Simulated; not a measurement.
# The crystal structure of PbSeO₃

PbSeO₃ in the monoclinic space group P2₁/m, a = 4.498 Å, b = 5.533 Å, c = 6.563 Å and β = 106.7°. This is the relaxed structure, by PBEsol.

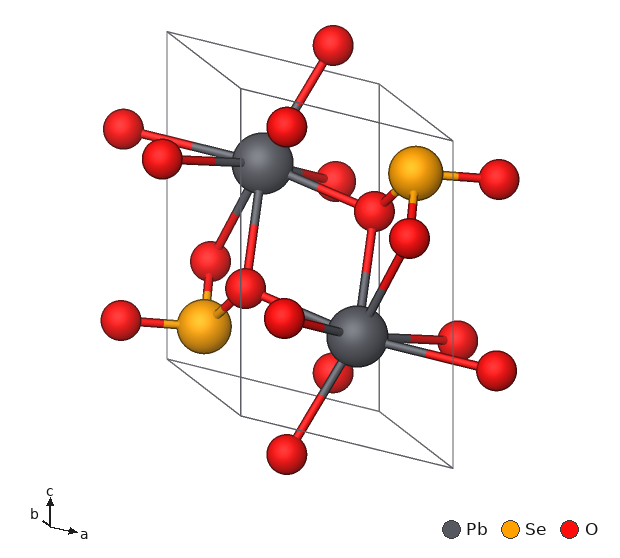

Thin lines mark the conventional cell. Atoms beyond the cell are drawn where they complete the neighbours of those inside.

**How many O atoms surround each Pb, and how far away?** Seven O, 2.49–2.88 Å away.

**How many O atoms surround each Se, and how far away?** Three O, 1.70–1.72 Å away.

The structure is taken as given: this run doesn't tell whether it is the form that the compound takes at room conditions.

Run time: 4.4 min on 1 thread of Arm Neoverse V1, shared host (cell relaxation, PBEsol, PbSeO3, 10 atoms, k-mesh 6×5×4, cutoff 420 eV).
